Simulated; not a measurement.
Geometry relaxation of Ga₂O₃ (part 1 of 3)

Ga₂O₃ (P1, 40 atoms in the cell), computed with DFT PBEsol, scalar-relativistic, plane waves, PAW, no spin polarisation.

The structure derives from a Materials Project entry. It belongs to a series of runs on one base structure; here: the perfect supercell shaken and relaxed.

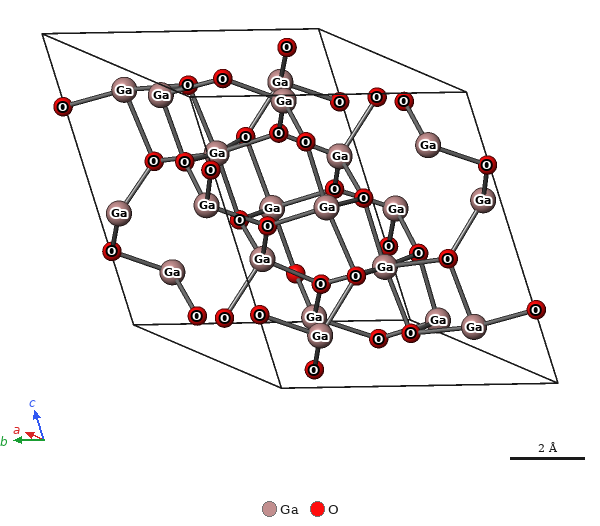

**Figure 1.** The input geometry (ball-and-stick view of the cell of the calculation, seen at an oblique angle). An atom can appear more than once, as a periodic image. Near neighbours in the periodic cell (some may lie outside the picture): Ga has 6 O at 1.84 to 2.20 Å; Ga has 4 O at 1.76 to 1.95 Å; O has 3 Ga at 1.76 to 2.01 Å; O has 4 Ga at 1.76 to 2.20 Å.

### Input
```yaml
crystal:
  lattice:
    - [-4.758272212, -1.5236597458, -5.647789082]
    - [-6.1387136056, 4.5709792375, -0.0036362686]
    - [1.3804413936, 6.0946389833, -5.6441528134]
  atoms:
    - { symbol: Ga, position: [0.6426502463, 0.671730254, 0.6609007689] }
    - { symbol: Ga, position: [0.9058691326, 0.4128905203, 0.411508002] }
    - { symbol: Ga, position: [0.164723905, 0.1621830843, 0.1604828597] }
    - { symbol: Ga, position: [0.4091587792, 0.9139091742, 0.9160663081] }
    - { symbol: Ga, position: [0.6032767777, 0.0832078865, 0.0857990625] }
    - { symbol: Ga, position: [0.8516262102, 0.8359026342, 0.8369361209] }
    - { symbol: Ga, position: [0.1042633371, 0.5852709445, 0.5912114294] }
    - { symbol: Ga, position: [0.3414847321, 0.3336931024, 0.3310847567] }
    - { symbol: Ga, position: [0.4596872497, 0.7107939206, 0.3385908284] }
    - { symbol: Ga, position: [0.7183018933, 0.4717708956, 0.0780678475] }
    - { symbol: Ga, position: [0.9659281184, 0.2132405037, 0.8286641238] }
    - { symbol: Ga, position: [0.2078189594, 0.9666278977, 0.5825659155] }
    - { symbol: Ga, position: [0.7898816189, 0.0233493892, 0.4286769975] }
    - { symbol: Ga, position: [0.0297407627, 0.7874631535, 0.1705688535] }
    - { symbol: Ga, position: [0.2856611959, 0.5352385838, 0.9175094856] }
    - { symbol: Ga, position: [0.5362726812, 0.2820411899, 0.6676689668] }
    - { symbol: O, position: [0.5045221158, 0.4888858139, 0.7578331112] }
    - { symbol: O, position: [0.7519655517, 0.2379769205, 0.5076233906] }
    - { symbol: O, position: [-0.0037091388, 0.9963885805, 0.2531565729] }
    - { symbol: O, position: [0.2633733685, 0.7393521286, 0.0018661251] }
    - { symbol: O, position: [0.7426993092, 0.2528120366, 0.9959094526] }
    - { symbol: O, position: [1.0089781407, 0.0025851535, 0.7473441918] }
    - { symbol: O, position: [0.2540904227, 0.7494585277, 0.4977140013] }
    - { symbol: O, position: [0.4871198895, 0.5150114092, 0.2432246739] }
    - { symbol: O, position: [0.4127723252, 0.9355580583, 0.1500107567] }
    - { symbol: O, position: [0.6613748384, 0.6871542354, 0.8918605311] }
    - { symbol: O, position: [0.9147814679, 0.4232805769, 0.6551084076] }
    - { symbol: O, position: [0.158245481, 0.1808316142, 0.396365258] }
    - { symbol: O, position: [0.8443941515, 0.8123265071, 0.592199804] }
    - { symbol: O, position: [0.0935987255, 0.560366493, 0.3575121717] }
    - { symbol: O, position: [0.3317627253, 0.3196049705, 0.1047031801] }
    - { symbol: O, position: [0.580338863, 0.0596542258, 0.8573769896] }
    - { symbol: O, position: [0.0768496327, 0.5975852741, 0.822763307] }
    - { symbol: O, position: [0.3269733141, 0.3389931558, 0.5704983553] }
    - { symbol: O, position: [0.5683995509, 0.0927368256, 0.323764248] }
    - { symbol: O, position: [0.8299694741, 0.8389986024, 0.0646953344] }
    - { symbol: O, position: [0.1836848639, 0.1494322443, 0.9303099342] }
    - { symbol: O, position: [0.4312440126, 0.8929767278, 0.6821325268] }
    - { symbol: O, position: [0.6835440418, 0.645901524, 0.423491594] }
    - { symbol: O, position: [0.929565901, 0.3912652339, 0.1804879909] }
basis:
  ecutwfc: 420
  xc_grid: 2
kpoints:
  mp_grid: { grid: [2, 2, 2], shift: [0.5, 0.5, 0.5] }
hamiltonian:
  xc: pbesol
scf:
  occupations: { method: gaussian, width: 0.02 }
output:
  forces: true
  stress: false
  eigenvalues: true
relax:
  adjacent_minimum: "off"
  f_tol: 0.03
  max_steps: 25
```

Hardware: 8 threads of Arm Neoverse V2, 24 GiB of memory available, shared host.

Launched with:
```bash
dft run input.yaml --threads 8 --pin off --max-ram 16384MiB --backend cpu --events-out ev --progress --plain --runs-dir out
```

### Log
```
Engine: dft, aarch64-unknown-linux-gnu
Pseudopotentials: kind: paw
Pseudopotential: Ga, paw, valence charge 13, recommended cutoff 420 eV (normal), Ga.paw
Pseudopotential: O, paw, valence charge 6, recommended cutoff 420 eV (normal), O.paw
Functional definition: PBEsol
  exchange = pbesol_x
  correlation = pbesol_c
Crystal: 40 atoms, lattice volume = 422.393 Å³
Basis set: ecut = 420 eV, 8239 PW (Γ), exchange–correlation on 108×108×120 points (8 copies of the dense FFT grid, shifted against one another)
Bands: 216, of which v1, the nominal top of the filled ones, is band 176 counted from 1 (175 counted from 0)
Symmetry: 1 space group operations
Space group: P1 (ITA 1), of the structure as read, at distance tolerance 7.5e-5 Å
k-points: 4 of 8 (time reversal used)
Non-local potential: Ga, projectors of the file, l = 0: 2, l = 1: 2, l = 2: 3, l = 3: 1
Non-local potential: O, projectors of the file, l = 0: 2, l = 1: 2, l = 2: 1
PAW form: soft (Blöchl's): semilocal exchange-correlation on the pseudo side does not see the compensation charge
PAW frozen core: Ga, regenerated for the run's functional, and the local potential with it (the file was generated under x = pbe(κ = 0.804, μ = 0.2195149727645171), c = pbe(β = 0.06672455060314922))
PAW frozen core: O, regenerated for the run's functional, and the local potential with it (the file was generated under x = pbe(κ = 0.804, μ = 0.2195149727645171), c = pbe(β = 0.06672455060314922))
PAW one-centre angular grid: Ga, 590 points (default); XC on 64 Gauss nodes
PAW one-centre angular grid: O, 110 points (default); XC on 64 Gauss nodes
Initial density: superposition of atomic densities (neutral atoms: chi_scale 0, normalization atom), corrected by the library's trained network
Initial wavefunctions: pseudopotential atomic-orbital guess
Functional: x = pbesol(κ = 0.804, μ = 0.12345679012345678), c = pbesol(β = 0.046)
SCF iter   1: F=—  HF=-73366.302040 eV  |F-HF|=—  |Δ(HF+E_count)|=         —  Δρ=1.64e-2  dr2=8.79e-1  ethr=1.77e-3  ⟨swp⟩=6.0  Hψ=3224  notcnv=0  defer=3
preconditioner: auto → Resta (q_TF=auto, 2.647 Å⁻¹)  ε∞=4.7  [insulator: Δε(μ)=2.783 eV  Ē_g=17.521 eV  σ=0.020 eV  W_gap=1.00  n_scr=130 (ndim 8)  ℏωp=33.9 eV  f_vac=0.014  D(μ)=0.00/eV (n_scr^D=0)  ε∞_Penn≈4.7]
SCF iter   2: F=—  HF=-73366.047414 eV  |F-HF|=—  |Δ(HF+E_count)|=   2.55e-1  Δρ=2.17e-3  dr2=1.11e-2  ethr=2.50e-4  ⟨swp⟩=2.0  Hψ=1262  notcnv=0  defer=133
SCF iter   3: F=—  HF=-73366.048185 eV  |F-HF|=—  |Δ(HF+E_count)|=   7.71e-4  Δρ=1.13e-3  dr2=3.58e-3  ethr=3.15e-6  ⟨swp⟩=2.0  Hψ=1086  notcnv=0  defer=133
SCF iter   4: F=—  HF=-73366.048908 eV  |F-HF|=—  |Δ(HF+E_count)|=   7.23e-4  Δρ=4.62e-4  dr2=7.09e-4  ethr=1.02e-6  ⟨swp⟩=2.0  Hψ=1336  notcnv=0  defer=133
SCF iter   5: F=—  HF=-73366.048702 eV  |F-HF|=—  |Δ(HF+E_count)|=   2.06e-4  Δρ=1.14e-4  dr2=4.97e-5  ethr=2.01e-7  ⟨swp⟩=2.0  Hψ=1343  notcnv=0  defer=133
SCF iter   6: F=-73366.048740 eV  HF=-73366.048747 eV  |F-HF|=7.05e-6  |Δ(HF+E_count)|=   4.56e-5  Δρ=5.12e-5  dr2=8.45e-6  ethr=6.39e-9  ⟨swp⟩=10.5  Hψ=4146  notcnv=0
SCF 1 converged in 6 iterations: F = -73366.048740 eV  dr2 = 8.45e-6
  greatest PAW one-centre occupation: 0.998 electrons in one spin orbital (limit 2), on the Ga atom at site 3 (counted from 0), in its partial waves of l = 2
relax step   1: F+E_penalty+E_count = -73366.04874032 eV  Δ(F+E_penalty+E_count) = +0.000e0 eV  max|allowed force component| = 2.382e0 eV/Å  Δτ_max = 0.0000 Å  (6 SCF iters, dr2 threshold 2.25e-5 eV, accepted)
Initial density: handed on by an earlier stage of this run
Initial wavefunctions: those handed on with the density
iter 1 solved again at ethr=4.01e-5 eV; its pass at ethr=3.10e-3 eV (dr2=1.41e-1 eV) is discarded
SCF iter   1: F=—  HF=-73366.892216 eV  |F-HF|=—  |Δ(HF+E_count)|=         —  Δρ=1.04e-2  dr2=1.42e-1  ethr=4.01e-5  ⟨swp⟩=2.0  Hψ=2331  notcnv=0  defer=133
preconditioner: auto → Resta (q_TF=auto, 2.647 Å⁻¹)  ε∞=4.7  [insulator: Δε(μ)=3.086 eV  Ē_g=17.593 eV  σ=0.020 eV  W_gap=1.00  n_scr=130 (ndim 8)  ℏωp=33.9 eV  f_vac=0.010  D(μ)=0.00/eV (n_scr^D=0)  ε∞_Penn≈4.7]
SCF iter   2: F=—  HF=-73366.856228 eV  |F-HF|=—  |Δ(HF+E_count)|=   3.60e-2  Δρ=5.11e-3  dr2=3.55e-2  ethr=4.01e-5  ⟨swp⟩=3.0  Hψ=1366  notcnv=0  defer=133
SCF iter   3: F=—  HF=-73366.850765 eV  |F-HF|=—  |Δ(HF+E_count)|=   5.46e-3  Δρ=1.26e-3  dr2=5.07e-3  ethr=1.01e-5  ⟨swp⟩=2.0  Hψ=1366  notcnv=0  defer=133
SCF iter   4: F=—  HF=-73366.849984 eV  |F-HF|=—  |Δ(HF+E_count)|=   7.81e-4  Δρ=3.29e-4  dr2=6.20e-4  ethr=1.44e-6  ⟨swp⟩=2.0  Hψ=1435  notcnv=0  defer=133
SCF iter   5: F=—  HF=-73366.850000 eV  |F-HF|=—  |Δ(HF+E_count)|=   1.60e-5  Δρ=1.87e-4  dr2=1.40e-4  ethr=1.76e-7  ⟨swp⟩=2.0  Hψ=1341  notcnv=0  defer=133
SCF iter   6: F=-73366.849967 eV  HF=-73366.849967 eV  |F-HF|=4.45e-8  |Δ(HF+E_count)|=   3.25e-5  Δρ=4.73e-5  dr2=1.07e-5  ethr=2.84e-8  ⟨swp⟩=10.0  Hψ=4106  notcnv=0
SCF 2 converged in 6 iterations: F = -73366.849967 eV  dr2 = 1.07e-5
  greatest PAW one-centre occupation: 0.998 electrons in one spin orbital (limit 2), on the Ga atom at site 2 (counted from 0), in its partial waves of l = 2
relax step   2: F+E_penalty+E_count = -73366.84996718 eV  Δ(F+E_penalty+E_count) = -8.012e-1 eV  max|allowed force component| = 1.313e0 eV/Å  Δτ_max = 0.0751 Å  (6 SCF iters, dr2 threshold 1.00e-4 eV, accepted)
SCF iter   1: F=—  HF=-73367.422157 eV  |F-HF|=—  |Δ(HF+E_count)|=         —  Δρ=1.37e-2  dr2=2.99e-1  ethr=4.79e-4  ⟨swp⟩=4.0  Hψ=2009  notcnv=0  defer=130
preconditioner: auto → Resta (q_TF=auto, 2.647 Å⁻¹)  ε∞=4.7  [insulator: Δε(μ)=3.174 eV  Ē_g=17.607 eV  σ=0.020 eV  W_gap=1.00  n_scr=130 (ndim 8)  ℏωp=33.9 eV  f_vac=0.010  D(μ)=0.00/eV (n_scr^D=0)  ε∞_Penn≈4.7]
SCF iter   2: F=—  HF=-73367.335260 eV  |F-HF|=—  |Δ(HF+E_count)|=   8.69e-2  Δρ=6.53e-3  dr2=6.85e-2  ethr=8.51e-5  ⟨swp⟩=3.0  Hψ=1498  notcnv=0  defer=130
SCF iter   3: F=—  HF=-73367.322731 eV  |F-HF|=—  |Δ(HF+E_count)|=   1.25e-2  Δρ=1.65e-3  dr2=8.84e-3  ethr=1.94e-5  ⟨swp⟩=2.5  Hψ=1375  notcnv=0  defer=130
SCF iter   4: F=—  HF=-73367.321830 eV  |F-HF|=—  |Δ(HF+E_count)|=   9.00e-4  Δρ=4.27e-4  dr2=8.99e-4  ethr=2.51e-6  ⟨swp⟩=2.0  Hψ=1429  notcnv=0  defer=130
SCF iter   5: F=—  HF=-73367.322115 eV  |F-HF|=—  |Δ(HF+E_count)|=   2.85e-4  Δρ=2.04e-4  dr2=1.78e-4  ethr=2.55e-7  ⟨swp⟩=2.5  Hψ=1261  notcnv=0  defer=130
SCF iter   6: F=-73367.322072 eV  HF=-73367.322079 eV  |F-HF|=6.90e-6  |Δ(HF+E_count)|=   3.67e-5  Δρ=6.90e-5  dr2=2.18e-5  ethr=2.84e-8  ⟨swp⟩=9.0  Hψ=4259  notcnv=0
SCF 3 converged in 6 iterations: F = -73367.322072 eV  dr2 = 2.18e-5
relax step   3: F+E_penalty+E_count = -73367.32207181 eV  Δ(F+E_penalty+E_count) = -4.721e-1 eV  max|allowed force component| = 3.975e-2 eV/Å  Δτ_max = 0.0678 Å  (6 SCF iters, dr2 threshold 1.00e-4 eV, accepted)
iter 1 solved again at ethr=6.20e-9 eV; its pass at ethr=3.10e-3 eV (dr2=2.18e-5 eV) is discarded
SCF iter   1: F=—  HF=-73367.322045 eV  |F-HF|=—  |Δ(HF+E_count)|=         —  Δρ=6.92e-5  dr2=2.18e-5  ethr=6.20e-9  ⟨swp⟩=1.0  Hψ=2024  notcnv=0
preconditioner: auto → Resta (q_TF=auto, 2.647 Å⁻¹)  ε∞=4.7  [insulator: Δε(μ)=3.174 eV  Ē_g=17.589 eV  σ=0.020 eV  W_gap=1.00  n_scr=130 (ndim 8)  ℏωp=33.9 eV  f_vac=0.010  D(μ)=0.00/eV (n_scr^D=0)  ε∞_Penn≈4.7]
SCF iter   2: F=—  HF=-73367.322079 eV  |F-HF|=—  |Δ(HF+E_count)|=   3.36e-5  Δρ=3.27e-5  dr2=7.44e-6  ethr=6.20e-9  ⟨swp⟩=2.0  Hψ=990  notcnv=0
SCF iter   3: F=—  HF=-73367.322079 eV  |F-HF|=—  |Δ(HF+E_count)|=   7.82e-7  Δρ=2.13e-5  dr2=2.83e-6  ethr=2.11e-9  ⟨swp⟩=3.0  Hψ=1391  notcnv=0
SCF iter   4: F=—  HF=-73367.322079 eV  |F-HF|=—  |Δ(HF+E_count)|=   1.58e-7  Δρ=6.50e-6  dr2=1.53e-7  ethr=8.05e-10  ⟨swp⟩=2.0  Hψ=1022  notcnv=0
SCF iter   5: F=-73367.322079 eV  HF=-73367.322079 eV  |F-HF|=1.20e-8  |Δ(HF+E_count)|=   3.83e-9  Δρ=2.81e-6  dr2=2.89e-8  ethr=2.84e-11  ⟨swp⟩=6.0  Hψ=2857  notcnv=0
SCF 4 converged in 5 iterations: F = -73367.322079 eV  dr2 = 2.89e-8
relax step   4: F+E_penalty+E_count = -73367.32207948 eV  Δ(F+E_penalty+E_count) = -7.670e-6 eV  max|allowed force component| = 3.986e-2 eV/Å  Δτ_max = 0.0000 Å  (5 SCF iters, accepted)
SCF iter   1: F=—  HF=-73367.323072 eV  |F-HF|=—  |Δ(HF+E_count)|=         —  Δρ=1.10e-3  dr2=1.58e-3  ethr=5.84e-6  ⟨swp⟩=2.0  Hψ=1762  notcnv=0  defer=130
preconditioner: auto → Resta (q_TF=auto, 2.647 Å⁻¹)  ε∞=4.7  [insulator: Δε(μ)=3.173 eV  Ē_g=17.590 eV  σ=0.020 eV  W_gap=1.00  n_scr=130 (ndim 8)  ℏωp=33.9 eV  f_vac=0.011  D(μ)=0.00/eV (n_scr^D=0)  ε∞_Penn≈4.7]
SCF iter   2: F=—  HF=-73367.322634 eV  |F-HF|=—  |Δ(HF+E_count)|=   4.39e-4  Δρ=5.35e-4  dr2=3.74e-4  ethr=4.49e-7  ⟨swp⟩=2.0  Hψ=1316  notcnv=0  defer=130
SCF iter   3: F=—  HF=-73367.322563 eV  |F-HF|=—  |Δ(HF+E_count)|=   7.08e-5  Δρ=7.81e-5  dr2=2.12e-5  ethr=1.06e-7  ⟨swp⟩=2.0  Hψ=1187  notcnv=0  defer=130
SCF iter   4: F=—  HF=-73367.323060 eV  |F-HF|=—  |Δ(HF+E_count)|=   4.97e-4  Δρ=3.64e-5  dr2=4.88e-6  ethr=6.01e-9  ⟨swp⟩=2.0  Hψ=1425  notcnv=0  defer=130
SCF iter   5: F=—  HF=-73367.323060 eV  |F-HF|=—  |Δ(HF+E_count)|=   1.34e-7  Δρ=1.47e-5  dr2=8.10e-7  ethr=1.39e-9  ⟨swp⟩=2.0  Hψ=998  notcnv=0  defer=130
SCF iter   6: F=—  HF=-73367.323060 eV  |F-HF|=—  |Δ(HF+E_count)|=   2.55e-9  Δρ=5.38e-6  dr2=1.13e-7  ethr=2.30e-10  ⟨swp⟩=2.0  Hψ=1416  notcnv=0  defer=130
SCF iter   7: F=-73367.323060 eV  HF=-73367.323060 eV  |F-HF|=7.28e-11  |Δ(HF+E_count)|=   1.77e-8  Δρ=1.14e-6  dr2=5.92e-9  ethr=2.84e-11  ⟨swp⟩=8.5  Hψ=3117  notcnv=0
SCF 5 converged in 7 iterations: F = -73367.323060 eV  dr2 = 5.92e-9
  greatest PAW one-centre occupation: 0.998 electrons in one spin orbital (limit 2), on the Ga atom at site 6 (counted from 0), in its partial waves of l = 2
relax step   5: F+E_penalty+E_count = -73367.32306000 eV  Δ(F+E_penalty+E_count) = -9.805e-4 eV  max|allowed force component| = 2.938e-3 eV/Å  Δτ_max = 0.0057 Å  (7 SCF iters, accepted)
```

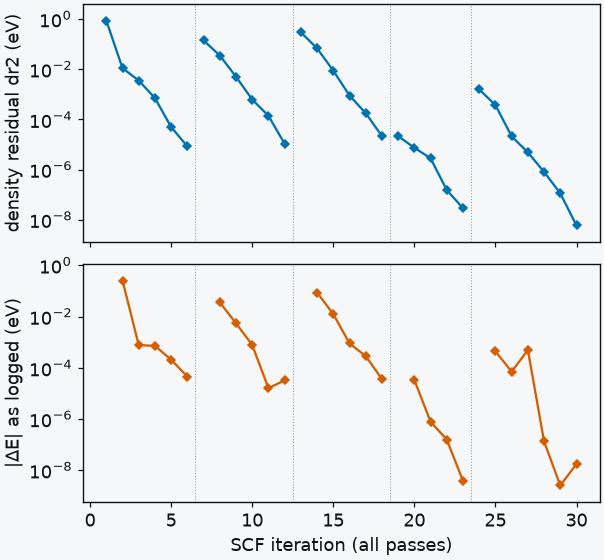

**Figure 2.** Convergence of the self-consistent field: density residual dr2 and size of the energy change against the SCF iteration. The dotted lines part the SCF passes of the relaxation: geometry steps, rejected trials and re-solves on a re-selected basis. The 5 passes take 5 to 7 iterations each, 30 in all.

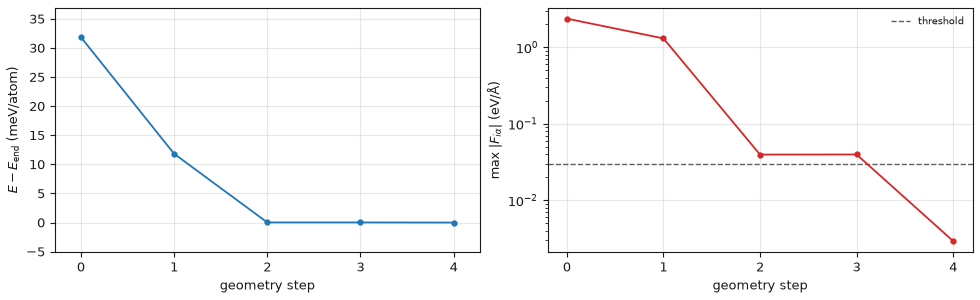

**Figure 3.** Progress of the relaxation, step by step (the first geometry is step 0 here and step 1 in the log).

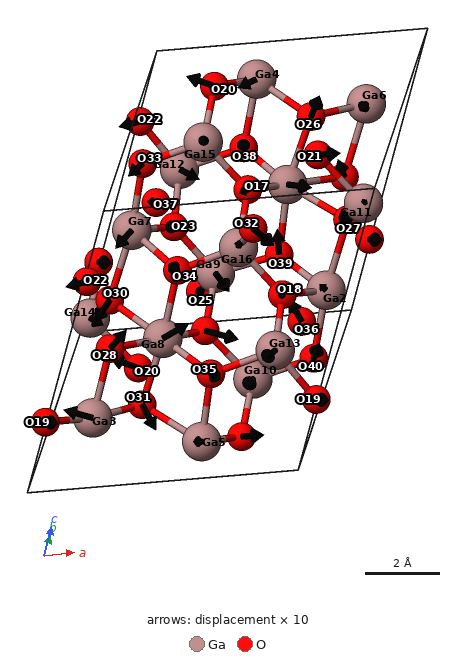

**Figure 4.** The starting structure with the displacements as black arrows, magnified 10 times (ball-and-stick view of the cell of the calculation, seen at an oblique angle). The atom that moves furthest is O24 (0.10 Å). Largest moves by element: O 0.10 Å, Ga 0.09 Å. The lattice vectors keep their values. Among the contacts that change: Ga1–O27 2.196 → 2.077 Å, Ga4–O32 1.900 → 2.016 Å, Ga8–O31 1.962 → 2.077 Å, Ga13–O29 1.763 → 1.873 Å. Among the angles that change: Ga1–O39–Ga9 114.8° → 121.6°, O19–Ga3–O40 88.4° → 94.7°, Ga3–O40–Ga10 127.2° → 121.6°. The space group (tolerance 0.01 Å) goes from P1 (No. 1) to C2/m (No. 12). After 4 geometry steps the energy has fallen by 31.9 meV per atom. Largest force component: 2.4 eV/Å at the start, 0.0029 eV/Å at the end. (Atoms are counted from 1 in the order of the input.)

```
SCF converged after 7 iterations
Free energy (F): -73367.323060 eV
Harris-Foulkes:  -73367.323060 eV  (|F-HF|=7.28e-11)
Internal energy: -73367.323060 eV  (E = F + TS)
E sigma→0 (E₀):  -73367.323060 eV
Fermi energy:    9.479923 eV
--- Per-component energies (eV) ---
  E_band       = -458.612106
  E_kinetic    = 6061.606622
  E_local      = -36475.743915  (includes V_loc(G=0)·N_el)
  E_nonlocal   = 8106.084398
  E_hartree    = 16339.332348
  E_xc         = -2818.163247
  E_vxc        = -3145.511762  (∫ρ·V_xc dr)
  E_paw        = -34995.877763  (= ΣΔE_a)
  E_vpaw       = -7683.768538  (= ΣTr[D̂ρ^β])
  E_aug_tail   = 0.056943  (compensation charges beyond the density's cutoff)
  E_ewald      = -29599.273000
  E_core_change = 14.654555  (= ΣΔE_core)
  E_smearing   = -0.000000  (= −TS)
  E_closure    = -0.000000  (closes the sum)
  Σ components = -73367.323060   (vs F -73367.323060, Δ=0.00e0)
```

Cost: the PBEsol relaxation behind this (40 atoms in its input) needed 41 s of wall time on 8 threads of Arm Neoverse V2. The machine was shared, and the program was a development build.
